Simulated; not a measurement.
**EuSi3Rh: which magnetic order is lowest**

Aim: find out whether EuSi3Rh carries moments, and which collinear order costs least.

Program: an electronic-structure code. Level of theory: PBEsol with U = 7.8 eV on Eu f; plane-wave spin-polarised DFT, collinear, default PAW files, self-consistent single point. Results are calculated unless marked as measured.

**1. Starting point**

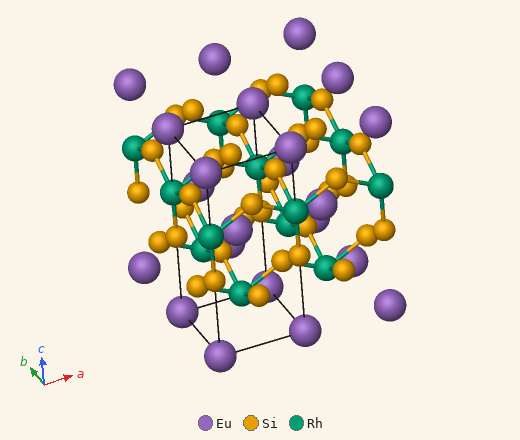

The starting structure, seen from a free direction (europium purple, silicon orange, rhodium teal). 2×2×1 cells are drawn. This picture shows the conventional cell, with its axes. Some periodic images of atoms are drawn too.

As a file:

```cif
data_structure
_symmetry_space_group_name_H-M 'P 1'
_symmetry_Int_Tables_number 1
_cell_length_a 5.7701
_cell_length_b 5.7701
_cell_length_c 5.7701
_cell_angle_alpha 137.199
_cell_angle_beta 137.199
_cell_angle_gamma 62.132
_cell_volume 87.64
loop_
_atom_site_label
_atom_site_type_symbol
_atom_site_fract_x
_atom_site_fract_y
_atom_site_fract_z
_atom_site_occupancy
Eu1 Eu 0.00260 0.00260 0.00000 1
Si2 Si 0.41406 0.41406 0.00000 1
Si3 Si 0.26335 0.76335 0.50000 1
Si4 Si 0.76335 0.26335 0.50000 1
Rh5 Rh 0.65464 0.65464 0.00000 1
```

**2. Start 1: ferro +**

The first start has every moment pointing the same way.

Input file input.yaml:

```yaml
crystal:
  lattice:
    - [-2.10541279, 2.10541279, 4.94247854]
    - [2.10541279, -2.10541279, 4.94247854]
    - [2.10541279, 2.10541279, -4.94247854]
  atoms:
    - { symbol: Eu, position: [0.00259522, 0.00259522, 0.0], spin: 7.0 }
    - { symbol: Si, position: [0.41406473, 0.41406473, 0.0] }
    - { symbol: Si, position: [0.26334815, 0.76334815, 0.5] }
    - { symbol: Si, position: [0.76334815, 0.26334815, 0.5] }
    - { symbol: Rh, position: [0.65464475, 0.65464475, 0.0] }
magnetization:
  spin_polarized: true
kpoints:
  mp_grid: { grid: [12, 12, 12] }
hamiltonian:
  xc: pbesol
  hubbard:
    sites: [{ species: Eu, l: f, u_eff: 7.8 }]
    projectors: ortho-atomic
scf:
  occupations: { method: fermi_dirac, width: 0.05 }
  lower_state_search: "off"
checkpoint:
  write: ground.run
  compress: false
  write_wavefunctions: false
  write_every: 100000
```

Started as:

```
$ dft run input.yaml --threads 4 --pin off --max-ram 8192MiB --backend cpu --events-out ev --progress --plain --runs-dir out
```

Numbers of over 12 decimals in the logs are rounded to 6 here.

The program printed:

```text
Engine: dft, aarch64-unknown-linux-gnu
Pseudopotentials: kind: paw
Pseudopotential: Eu, paw, valence charge 17, recommended cutoff 420 eV (normal), Eu.paw
Pseudopotential: Si, paw, valence charge 4, recommended cutoff 420 eV (normal), Si.paw
Pseudopotential: Rh, paw, valence charge 17, recommended cutoff 420 eV (normal), Rh.paw
Functional definition: PBEsol
  exchange = pbesol_x
  correlation = pbesol_c
Crystal: 5 atoms, lattice volume = 87.635 Å³
Basis set: ecut = 420 eV, 1669 PW (Γ)
Bands: 32, of which v1, the nominal top of the filled ones, is band 23 counted from 1 (22 counted from 0)
Symmetry: 8 space group operations
Space group: I4mm (ITA 107), of the structure as read, at distance tolerance 4.4e-5 Å
Magnetic group: BNS 107.227 (UNI 887), of the structure as read, at distance tolerance 4.4e-5 Å
k-points: 163 of 1728 (time reversal used)
Non-local potential: Eu, projectors of the file, l = 0: 3, l = 1: 2, l = 2: 2, l = 3: 3
Non-local potential: Si, projectors of the file, l = 0: 2, l = 1: 2, l = 2: 2
Non-local potential: Rh, projectors of the file, l = 0: 3, l = 1: 2, l = 2: 2, l = 3: 1
PAW form: soft (Blöchl's): semilocal exchange-correlation on the pseudo side does not see the compensation charge
PAW frozen core: Eu, regenerated for the run's functional, and the local potential with it (the file was generated under x = pbe(κ = 0.804, μ = 0.219515), c = pbe(β = 0.066725))
PAW frozen core: Si, regenerated for the run's functional, and the local potential with it (the file was generated under x = pbe(κ = 0.804, μ = 0.219515), c = pbe(β = 0.066725))
PAW frozen core: Rh, regenerated for the run's functional, and the local potential with it (the file was generated under x = pbe(κ = 0.804, μ = 0.219515), c = pbe(β = 0.066725))
PAW one-centre angular grid: Eu, 590 points (default); XC on 64 Gauss nodes
PAW one-centre angular grid: Si, 110 points (default); XC on 64 Gauss nodes
PAW one-centre angular grid: Rh, 590 points (default); XC on 64 Gauss nodes
Initial density: superposition of atomic densities (chi_scale 0.1, normalization cell)
Starting moments: Σ|m| = 7 μB on 1 of 5 sites
Initial wavefunctions: pseudopotential atomic-orbital guess
Functional: x = pbesol(κ = 0.804, μ = 0.123457), c = pbesol(β = 0.046)
SCF iter   1: F=—  HF=-16870.026430 eV  |F-HF|=—  |Δ(HF+E_count)|=         —  Δρ=2.21e-1 (↑2.21e-1 ↓1.69e-1)  dr2=8.54e0  dr2_m=2.94e1  M=7.242 μB ∫|m|=7.498 μB  β_m=1.00  ethr=3.10e-3  ⟨swp⟩=6.6  Hψ=46422  notcnv=0
preconditioner: auto → Kerker (q_TF=auto, 2.450 Å⁻¹)  [metal: Δε(μ)=0.002 eV  Ē_g=10.522 eV  σ=0.050 eV  W_gap=0.01  n_scr=22 (ndim 8)  ℏωp=23.8 eV  f_vac=0.000  D(μ)=1.96/eV (n_scr^D=10)]
spin=Collinear: Kerker preconditioning applied to the charge; magnetization (m = ρ↑ − ρ↓) channel mixes plain (no charge-response kernel on spin).
SCF iter   2: F=—  HF=-16862.373501 eV  |F-HF|=—  |Δ(HF+E_count)|=    7.65e0  Δρ=3.84e-2 (↑3.84e-2 ↓2.05e-2)  dr2=1.07e0  dr2_m=5.03e-1  M=7.041 μB ∫|m|=7.293 μB  β_m=1.00  ethr=3.10e-3  ⟨swp⟩=3.4  Hψ=26455  notcnv=0  defer=671
SCF iter   3: F=—  HF=-16865.555909 eV  |F-HF|=—  |Δ(HF+E_count)|=    3.18e0  Δρ=1.44e-2 (↑1.44e-2 ↓9.11e-3)  dr2=4.57e-1  dr2_m=1.96e-2  M=6.995 μB ∫|m|=7.208 μB  β_m=1.00  ethr=2.33e-3  ⟨swp⟩=2.8  Hψ=16712  notcnv=0  defer=701
SCF iter   4: F=—  HF=-16867.867715 eV  |F-HF|=—  |Δ(HF+E_count)|=    2.31e0  Δρ=1.49e-2 (↑1.49e-2 ↓2.28e-3)  dr2=1.38e-1  dr2_m=4.91e-2  M=6.926 μB ∫|m|=7.127 μB  β_m=0.30  ethr=9.94e-4  ⟨swp⟩=4.3  Hψ=21626  notcnv=0  defer=701
SCF iter   5: F=—  HF=-16869.632544 eV  |F-HF|=—  |Δ(HF+E_count)|=    1.76e0  Δρ=5.22e-3 (↑5.22e-3 ↓3.54e-3)  dr2=7.04e-3  dr2_m=1.37e-2  M=6.957 μB ∫|m|=7.151 μB  β_m=1.00  ethr=3.00e-4  ⟨swp⟩=3.0  Hψ=19755  notcnv=0  defer=602
SCF iter   6: F=—  HF=-16870.364234 eV  |F-HF|=—  |Δ(HF+E_count)|=   7.32e-1  Δρ=1.60e-3 (↑1.60e-3 ↓1.49e-3)  dr2=2.68e-3  dr2_m=8.72e-4  M=6.961 μB ∫|m|=7.151 μB  β_m=1.00  ethr=1.53e-5  ⟨swp⟩=2.5  Hψ=21538  notcnv=0  defer=597
SCF iter   7: F=—  HF=-16870.702496 eV  |F-HF|=—  |Δ(HF+E_count)|=   3.38e-1  Δρ=8.43e-4 (↑8.43e-4 ↓7.81e-4)  dr2=1.72e-4  dr2_m=4.65e-4  M=6.959 μB ∫|m|=7.148 μB  β_m=0.30  ethr=5.82e-6  ⟨swp⟩=2.5  Hψ=21556  notcnv=0  defer=591
SCF iter   8: F=—  HF=-16870.833881 eV  |F-HF|=—  |Δ(HF+E_count)|=   1.31e-1  Δρ=9.30e-4 (↑8.99e-4 ↓9.30e-4)  dr2=9.67e-5  dr2_m=6.26e-4  M=6.959 μB ∫|m|=7.147 μB  β_m=0.30  ethr=3.74e-7  ⟨swp⟩=3.0  Hψ=19191  notcnv=0  defer=583
SCF iter   9: F=—  HF=-16870.896430 eV  |F-HF|=—  |Δ(HF+E_count)|=   6.25e-2  Δρ=1.94e-3 (↑1.94e-3 ↓8.06e-4)  dr2=1.23e-3  dr2_m=1.46e-3  M=6.955 μB ∫|m|=7.142 μB  β_m=0.30  ethr=2.10e-7  ⟨swp⟩=3.1  Hψ=24224  notcnv=0  defer=583
SCF iter  10: F=—  HF=-16870.926894 eV  |F-HF|=—  |Δ(HF+E_count)|=   3.05e-2  Δρ=8.11e-4 (↑8.11e-4 ↓7.40e-4)  dr2=1.40e-5  dr2_m=4.80e-4  M=6.959 μB ∫|m|=7.145 μB  β_m=0.30  ethr=2.10e-7  ⟨swp⟩=2.8  Hψ=18010  notcnv=0  defer=583
SCF iter  11: F=—  HF=-16870.942892 eV  |F-HF|=—  |Δ(HF+E_count)|=   1.60e-2  Δρ=6.96e-4 (↑4.09e-4 ↓6.96e-4)  dr2=2.15e-4  dr2_m=2.03e-4  M=6.961 μB ∫|m|=7.146 μB  β_m=1.00  ethr=3.04e-8  ⟨swp⟩=3.3  Hψ=23428  notcnv=0  defer=580
SCF iter  12: F=—  HF=-16870.951918 eV  |F-HF|=—  |Δ(HF+E_count)|=   9.03e-3  Δρ=3.50e-4 (↑3.50e-4 ↓2.10e-4)  dr2=1.98e-4  dr2_m=1.46e-5  M=6.961 μB ∫|m|=7.146 μB  β_m=0.30  ethr=3.04e-8  ⟨swp⟩=3.0  Hψ=18630  notcnv=0  defer=580
Mixer restart at iter 12: flushing history
spin-set hold released at iteration 12 (settled: charge residual and site-moment steps within their bounds): the magnetisation degrees of freedom join the quasi-Newton model from the next iteration; the mixer history was flushed
SCF iter  13: F=—  HF=-16870.955250 eV  |F-HF|=—  |Δ(HF+E_count)|=   3.33e-3  Δρ=2.04e-4 (↑9.86e-5 ↓2.04e-4)  dr2=2.63e-5  dr2_m=1.40e-5  M=6.960 μB ∫|m|=7.145 μB  β_m=0.58  ethr=3.04e-8  ⟨swp⟩=2.5  Hψ=16621  notcnv=0  defer=580
SCF iter  14: F=—  HF=-16870.958650 eV  |F-HF|=—  |Δ(HF+E_count)|=   3.40e-3  Δρ=1.50e-4 (↑1.50e-4 ↓1.29e-4)  dr2=5.66e-5  dr2_m=2.36e-6  M=6.961 μB ∫|m|=7.145 μB  β_m=0.53  ethr=3.04e-8  ⟨swp⟩=3.0  Hψ=18059  notcnv=0  defer=580
SCF iter  15: F=—  HF=-16870.958672 eV  |F-HF|=—  |Δ(HF+E_count)|=   2.22e-5  Δρ=1.18e-4 (↑1.18e-4 ↓6.87e-5)  dr2=1.78e-6  dr2_m=6.91e-6  M=6.960 μB ∫|m|=7.144 μB  β_m=0.76  ethr=3.04e-8  ⟨swp⟩=2.0  Hψ=16202  notcnv=0  defer=576
SCF iter  16: F=—  HF=-16870.958675 eV  |F-HF|=—  |Δ(HF+E_count)|=   2.27e-6  Δρ=3.18e-5 (↑3.18e-5 ↓1.68e-5)  dr2=8.55e-7  dr2_m=3.47e-7  M=6.960 μB ∫|m|=7.144 μB  β_m=0.87  ethr=3.87e-9  ⟨swp⟩=2.0  Hψ=16081  notcnv=0  defer=575
SCF iter  17: F=—  HF=-16870.958675 eV  |F-HF|=—  |Δ(HF+E_count)|=   1.65e-7  Δρ=1.80e-5 (↑1.80e-5 ↓1.67e-5)  dr2=1.46e-6  dr2_m=6.00e-9  M=6.960 μB ∫|m|=7.144 μB  β_m=0.64  ethr=1.86e-9  ⟨swp⟩=2.0  Hψ=17106  notcnv=0  defer=572
SCF iter  18: F=-16870.958675 eV  HF=-16870.958675 eV  |F-HF|=1.89e-10  |Δ(HF+E_count)|=   2.16e-7  Δρ=1.02e-6 (↑8.65e-7 ↓1.02e-6)  dr2=1.61e-9  dr2_m=4.80e-10  M=6.960 μB ∫|m|=7.144 μB  ethr=2.17e-10  ⟨swp⟩=10.5  Hψ=47840  notcnv=0
SCF 1 converged in 18 iterations: F = -16870.958675 eV  dr2 = 1.61e-9
  greatest PAW one-centre occupation: 1.000 electrons in one spin orbital (limit 2), on the Eu atom at site 0 (counted from 0), in its partial waves of l = 0
SCF converged after 18 iterations
Magnetization: 6.9601 μB (26.4800 up, 19.5200 down)
Absolute magnetization: 7.1443 μB (∫|ρ↑−ρ↓|, with the PAW one-centre terms)
Spin contamination: 0.0765 ħ² per cell (⟨S²⟩ above its minimum at these occupations)
Per-site moments (μB) at R_I (Å): [(6.866142, 1.280170), (-0.013115, 0.980976), (-0.014964, 0.975052), (-0.014964, 0.975052), (-0.021158, 0.975052)]
Free energy (F): -16870.958675 eV
Harris-Foulkes:  -16870.958675 eV  (|F-HF|=1.89e-10)
Internal energy: -16870.945264 eV  (E = F + TS)
E sigma→0 (E₀):  -16870.951969 eV
Entropy (-TS):   -0.013411 eV (-2.682 meV/atom)
Fermi energy:    12.601696 eV
--- Per-component energies (eV) ---
  E_band       = -145.845426
  E_kinetic    = 1053.960110
  E_local      = -4606.625580  (includes V_loc(G=0)·N_el)
  E_nonlocal   = 912.129850
  E_hartree    = 1826.659484
  E_xc         = -565.170148
  E_vxc        = -626.908612  (∫ρ·V_xc dr)
  E_hubbard    = 0.365668  (on-site DFT+U / exact-exchange correction)
  E_vhub       = -26.295931  (the Hubbard potential's part of the band-sum identity)
  E_paw        = -11309.589644  (= ΣΔE_a)
  E_vpaw       = -505.425168  (= ΣTr[D̂ρ^β])
  E_aug_tail   = 0.000879  (compensation charges beyond the density's cutoff)
  E_ewald      = -4183.633595
  E_core_change = 0.957713  (= ΣΔE_core)
  E_smearing   = -0.013411  (= −TS)
  E_closure    = -0.000000  (closes the sum)
  Σ components = -16870.958675   (vs F -16870.958675, Δ=0.00e0)
Occupation matrices written to <dir>
```

Run time: 65 s. Hardware: 4 threads of Arm Neoverse V1, shared host; peak memory 1 GiB; 3.9 min of CPU time.

Reading the cycles: dr2 is the Hartree energy of the density residual (eV), the measure of convergence; HF is the Harris–Foulkes estimate of the energy, which meets the free energy F at convergence.

Site moment by atom:

```csv
atom,site moment (μB)
Eu1,6.87
Si2,-0.01
Si3,-0.01
Si4,-0.01
Rh5,-0.02
```

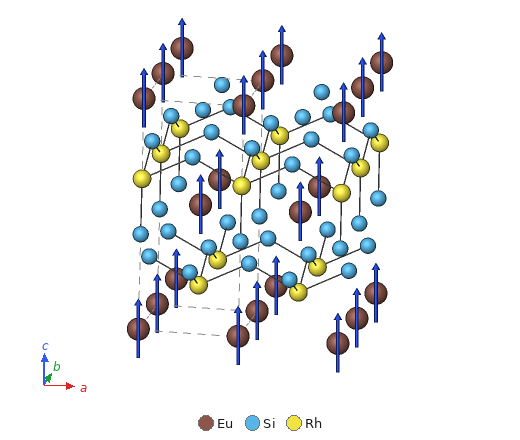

Site moment as arrows, the longest 6.87 μB. Up and down stand for the sign. Arrows give size and sign along the axis of quantisation, drawn up and down the page. 2×2×1 conventional cells are drawn. Some periodic images of atoms are drawn too.

The run ends ferromagnetic, with moments up to 6.87 μB.

**3. Order 2, typed as antiferro q=(0,0,1/2) +−**

Wavevectors q are in fractions of the reciprocal vectors of the first cell as typed.

Now an order with opposed moments, at the same cutoff and smearing.

The cell is doubled to 10 atoms to hold this order.

input.yaml, the sections that differ from step 2:

```yaml
crystal:
  lattice:
    - [-2.10541279, 2.10541279, 4.94247854]
    - [2.10541279, -2.10541279, 4.94247854]
    - [4.21082558, 4.21082558, -9.88495708]
  atoms:
    - { symbol: Eu, position: [0.00259522, 0.00259522, 0.0], spin: 7.0 }
    - { symbol: Eu, position: [0.00259522, 0.00259522, 0.5], spin: -7.0 }
    - { symbol: Si, position: [0.41406473, 0.41406473, 0.0] }
    - { symbol: Si, position: [0.41406473, 0.41406473, 0.5] }
    - { symbol: Si, position: [0.26334815, 0.76334815, 0.25] }
    - { symbol: Si, position: [0.26334815, 0.76334815, 0.75] }
    - { symbol: Si, position: [0.76334815, 0.26334815, 0.25] }
    - { symbol: Si, position: [0.76334815, 0.26334815, 0.75] }
    - { symbol: Rh, position: [0.65464475, 0.65464475, 0.0] }
    - { symbol: Rh, position: [0.65464475, 0.65464475, 0.5] }
kpoints:
  mp_grid: { grid: [12, 12, 6] }
# magnetization, hamiltonian, scf, checkpoint: as in step 2
```

The program printed:

```text
[...]
Crystal: 10 atoms, lattice volume = 175.271 Å³
Basis set: ecut = 420 eV, 3407 PW (Γ)
Bands: 64, of which v1, the nominal top of the filled ones, is band 46 counted from 1 (45 counted from 0)
Symmetry: 4 space group operations
[...]
k-points: 154 of 864 (time reversal used)
[...]
Starting moments: Σ|m| = 14 μB on 2 of 10 sites
Starting magnetic order: antiferromagnet; a translation exchanges its spin sublattices: spin-degenerate at every k-point
[...]
SCF iter   1: F=—  HF=-33740.190763 eV  |F-HF|=—  |Δ(HF+E_count)|=         —  Δρ=1.97e-1 (↑1.97e-1 ↓1.97e-1)  dr2=1.72e1  dr2_m=5.88e1  M=0.000 μB ∫|m|=14.971 μB  β_m=1.00  ethr=3.10e-3  ⟨swp⟩=6.4  Hψ=42468  notcnv=0  defer=605
[...]
SCF iter  18: F=-33741.919699 eV  HF=-33741.919699 eV  |F-HF|=3.86e-10  |Δ(HF+E_count)|=   3.97e-7  Δρ=9.44e-7 (↑9.44e-7 ↓9.44e-7)  dr2=3.29e-9  dr2_m=9.65e-10  M=0.000 μB ∫|m|=14.298 μB  ethr=1.09e-10  ⟨swp⟩=2.0  Hψ=26942  notcnv=0
SCF 1 converged in 18 iterations: F = -33741.919699 eV  dr2 = 3.29e-9
[...]
SCF converged after 18 iterations
Magnetization: 0.0000 μB (46.0000 up, 46.0000 down)
Absolute magnetization: 14.2973 μB (∫|ρ↑−ρ↓|, with the PAW one-centre terms)
[...]
Per-site moments (μB) at R_I (Å): [(6.874597, 1.280170), (-6.874597, 1.280170), (0.00236, 0.980976), (-0.00236, 0.980976), (-5.592604434699911e-17, 0.975052), (-4.527123137914799e-17, 0.975052), (-6.025774809179076e-17, 0.975052), (-1.8140812442066081e-16, 0.975052), (-0.010107, 0.975052), (0.010107, 0.975052)]
Free energy (F): -33741.919699 eV
[...]
Internal energy: -33741.892491 eV  (E = F + TS)
E sigma→0 (E₀):  -33741.906095 eV
Entropy (-TS):   -0.027207 eV (-2.721 meV/atom)
Fermi energy:    12.603514 eV
[...]
Occupation matrices written to <dir>
```

The job ended after 84 s (4 threads; peak memory 2.6 GiB).

Site moment by atom:

```csv
atom,site moment (μB)
Eu1,6.87
Eu2,-6.87
Si3,0.00
Si4,0.00
Si5,0.00
Si6,0.00
Si7,0.00
Si8,0.00
Rh9,-0.01
Rh10,0.01
```

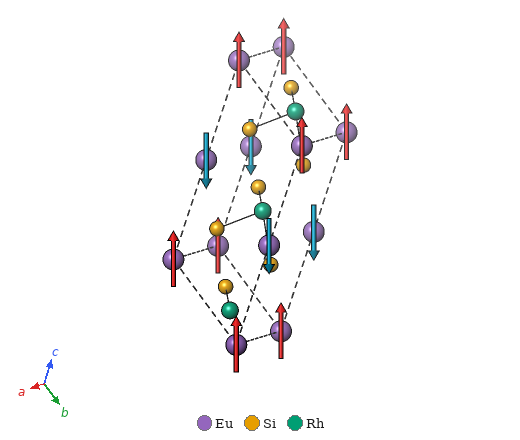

Site moment as arrows, the longest 6.87 μB. Up and down stand for the sign. Arrows give size and sign along the axis of quantisation, drawn up and down the page. The two directions have two colours. Some periodic images of atoms are drawn too.

The run ends antiferromagnetic, with moments up to 6.87 μB, 0.235 meV an atom below the first run in free energy.

(Continued in part 2 of 2.)

[Logs and program files are shortened in this print: banners, set-up blocks, solver, clock and traceback lines can be left out without a mark of their own.]

[Logs are printed without paths, hosts, clocks, repeated set-up lines and the standing remarks that a program may print on its own settings, such as how far it seeks lower states.]

[Hosts, paths, dates, database ids (printed as entryN), source tags and the programs' standing remarks are cut or masked in the printed files.]

[Where a cell is said to come from a database of computed structures, the database is the Materials Project.]
